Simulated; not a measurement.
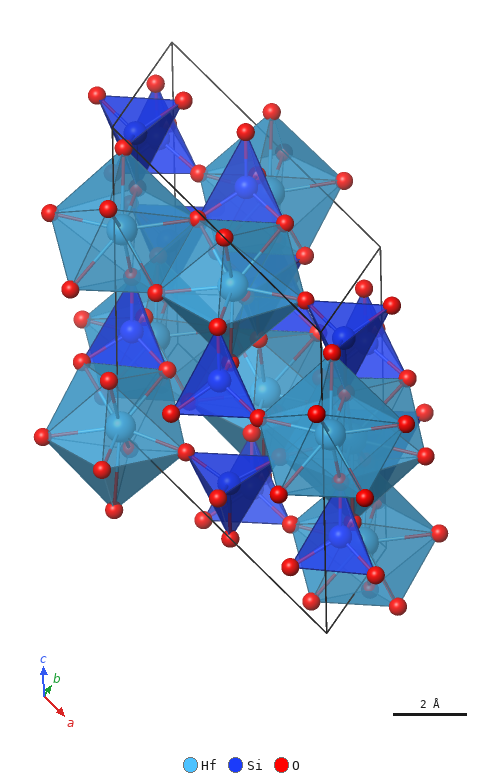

**Figure 1.** The input geometry (polyhedral view of the cell of the calculation, seen slightly off an axis; polyhedra are completed across the faces of the cell). An atom can appear more than once, as a periodic image.

## Single-point calculation, with input and output: Hf7Si8O32 (charge −1) (part 1 of 3)

- system: Hf7Si8O32 (defect cell, 47 atoms in the cell, total charge −1)
- method: DFT, PBE, plane waves, PAW, spin-polarised

The structure derives from an entry of the Crystallography Open Database.

Input
```yaml
crystal:
  lattice:
    - [0.0, 6.6454904175, -6.014447552]
    - [-6.6454904175, 0.0, 6.014447552]
    - [6.6454904175, 0.0, 6.014447552]
  atoms:
    - { symbol: Hf, position: [0.0, 0.125, 0.625] }
    - { symbol: Hf, position: [0.5, 0.875, 0.875] }
    - { symbol: Hf, position: [0.0, 0.625, 0.125] }
    - { symbol: Hf, position: [0.5, 0.2499795516, 0.7423801002] }
    - { symbol: Hf, position: [0.0075994514, 0.0076198998, 0.0076198998] }
    - { symbol: Hf, position: [0.5, 0.7423801002, 0.2499795516] }
    - { symbol: Hf, position: [-0.0075994514, 0.5000204484, 0.5000204484] }
    - { symbol: Si, position: [1.0, 0.875, 0.375] }
    - { symbol: Si, position: [0.5, 0.6271407971, 0.6271407971] }
    - { symbol: Si, position: [1.0, 0.375, 0.875] }
    - { symbol: Si, position: [0.5, 0.1228592029, 0.1228592029] }
    - { symbol: Si, position: [0.5, -7.83306e-05, 0.4990836975] }
    - { symbol: Si, position: [-0.0008379719, 0.7500783306, 0.7500783306] }
    - { symbol: Si, position: [0.5, 0.4990836975, -7.83306e-05] }
    - { symbol: Si, position: [0.0008379719, 0.2509163025, 0.2509163025] }
    - { symbol: O, position: [0.3139868853, 0.8201805683, 0.3133678495] }
    - { symbol: O, position: [0.8268581753, 0.5691114074, 0.5691114074], spin: 0.125 }
    - { symbol: O, position: [0.3139868853, 0.3133678495, 0.8201805683] }
    - { symbol: O, position: [0.807794767, 0.0693804057, 0.0693804057] }
    - { symbol: O, position: [0.0036843317, 0.6947006788, 0.3781037632] }
    - { symbol: O, position: [0.5, 0.4525338489, 0.6528674071], spin: 0.125 }
    - { symbol: O, position: [-0.0036843317, 0.1910163471, 0.8744194315] }
    - { symbol: O, position: [0.5, 0.9386784831, 0.1253154867] }
    - { symbol: O, position: [0.1731418247, 0.2422532321, 0.2422532321], spin: 0.125 }
    - { symbol: O, position: [0.6860131147, 0.006193683, 0.4993809642] }
    - { symbol: O, position: [0.1922052329, 0.7615856386, 0.7615856386] }
    - { symbol: O, position: [0.6860131147, 0.4993809642, 0.006193683] }
    - { symbol: O, position: [-0.0036843317, 0.8744194315, 0.1910163471] }
    - { symbol: O, position: [0.5, 0.6528674071, 0.4525338489], spin: 0.125 }
    - { symbol: O, position: [1.0036843317, 0.3781037632, 0.6947006788] }
    - { symbol: O, position: [0.5, 0.1253154867, 0.9386784831] }
    - { symbol: O, position: [0.1834030844, 0.0552993212, 0.5589836529] }
    - { symbol: O, position: [0.6866370036, 0.8113215169, 0.8113215169] }
    - { symbol: O, position: [0.1834030844, 0.5589836529, 0.0552993212] }
    - { symbol: O, position: [0.7003335582, 0.2974661511, 0.2974661511], spin: 0.125 }
    - { symbol: O, position: [1.0068127188, 0.2506190358, 0.4366321505] }
    - { symbol: O, position: [0.5, 0.9884143614, 0.6806195943] }
    - { symbol: O, position: [0.9931872812, 0.743806317, 0.9298194317] }
    - { symbol: O, position: [0.5, 0.5077467679, 0.1808885926], spin: 0.125 }
    - { symbol: O, position: [0.8165969156, 0.8755805685, 0.3718962368] }
    - { symbol: O, position: [0.3133629964, 0.6246845133, 0.6246845133] }
    - { symbol: O, position: [0.8165969156, 0.3718962368, 0.8755805685] }
    - { symbol: O, position: [0.2996664418, 0.0971325929, 0.0971325929], spin: 0.125 }
    - { symbol: O, position: [0.5, 0.1808885926, 0.5077467679], spin: 0.125 }
    - { symbol: O, position: [-0.0068127188, 0.9298194317, 0.743806317] }
    - { symbol: O, position: [0.5, 0.6806195943, 0.9884143614] }
    - { symbol: O, position: [0.0068127188, 0.4366321505, 0.2506190358] }
  host:
    lattice:
      - [-3.3227452087, 3.3227452087, 3.007223776]
      - [3.3227452087, -3.3227452087, 3.007223776]
      - [3.3227452087, 3.3227452087, -3.007223776]
    atoms:
      - { symbol: Hf, position: [0.75, 0.25, 0.5] }
      - { symbol: Hf, position: [0.0, 0.0, 0.0] }
      - { symbol: Si, position: [0.25, 0.75, 0.5] }
      - { symbol: Si, position: [0.5, 0.5, 0.0] }
      - { symbol: O, position: [0.1347369476, 0.3189317719, 0.8158051757] }
      - { symbol: O, position: [0.0689317719, 0.7531265962, 0.6841948243] }
      - { symbol: O, position: [0.5031265962, 0.3189317719, 0.1841948243] }
      - { symbol: O, position: [0.0689317719, 0.3847369476, 0.3158051757] }
      - { symbol: O, position: [0.6152630524, 0.9310682281, 0.6841948243] }
      - { symbol: O, position: [0.6810682281, 0.8652630524, 0.1841948243] }
      - { symbol: O, position: [0.2468734038, 0.9310682281, 0.3158051757] }
      - { symbol: O, position: [0.6810682281, 0.4968734038, 0.8158051757] }
total_charge: -1
basis:
  ecutwfc: 420
  xc_grid: 2
kpoints:
  mp_grid: { grid: [2, 2, 2], shift: [0.5, 0.5, 0.5] }
hamiltonian:
  xc: pbe
scf:
  occupations: { method: cold, width: 0.3 }
output:
  forces: true
  eigenvalues: true
magnetization:
  spin_polarized: true
accuracy: medium
```

Run on 4 threads of AMD EPYC (Zen 5), 32 GiB of memory available, shared host.

Run as:
```bash
dft run input.yaml --threads 4 --pin off --max-ram 10240MiB --backend cpu --events-out ev --progress --plain --runs-dir out
```

What the program printed
```
Engine: dft, x86_64-unknown-linux-gnu
Pseudopotentials: kind: paw
Pseudopotential: Hf, paw, valence charge 26, recommended cutoff 420 eV (normal), Hf.paw
Pseudopotential: Si, paw, valence charge 4, recommended cutoff 420 eV (normal), Si.paw
Pseudopotential: O, paw, valence charge 6, recommended cutoff 420 eV (normal), O.paw
Functional definition: PBE
  parameter kappa = 0.804
  parameter beta = 0.06672455060314922
  exchange = pbe_x(kappa = kappa, mu = beta*pi^2/3)
  correlation = pbe_c(beta = beta)
Crystal: 47 atoms, lattice volume = 531.227 Å³
Basis set: ecut = 420 eV, 10349 PW (Γ), exchange–correlation on 120×120×120 points (8 copies of the dense FFT grid, shifted against one another)
Bands: 251, of which v1, the nominal top of the filled ones, is band 204 counted from 1 (203 counted from 0)
Symmetry: 8 space group operations
Space group: I-42m (ITA 121), of the structure as read, at distance tolerance 8.1e-5 Å
Magnetic group: BNS 121.327 (UNI 987), of the structure as read, at distance tolerance 8.1e-5 Å
k-points: 3 of 8 (time reversal used)
Non-local potential: Hf, projectors of the file, l = 0: 3, l = 1: 2, l = 2: 2, l = 3: 3
Non-local potential: Si, projectors of the file, l = 0: 2, l = 1: 2, l = 2: 2
Non-local potential: O, projectors of the file, l = 0: 2, l = 1: 2, l = 2: 1
PAW form: soft (Blöchl's): semilocal exchange-correlation on the pseudo side does not see the compensation charge
PAW one-centre angular grid: Hf, 590 points (default); XC on 64 Gauss nodes
PAW one-centre angular grid: Si, 110 points (default); XC on 64 Gauss nodes
PAW one-centre angular grid: O, 110 points (default); XC on 64 Gauss nodes
Initial density: superposition of atomic densities (chi_scale 0.1, normalization cell, long waves kept (reshape's long-wave potential 0.41 eV rms))
Starting moments: Σ|m| = 1 μB on 8 of 47 sites
Initial wavefunctions: pseudopotential atomic-orbital guess
Functional: x = pbe(κ = 0.804, μ = 0.2195149727645171), c = pbe(β = 0.06672455060314922)
```

The run behind this (47 atoms in its input) took 38 s (wall time) on 4 threads of AMD EPYC 9R45 (Zen 5). The machine was shared, and the program was a development build.
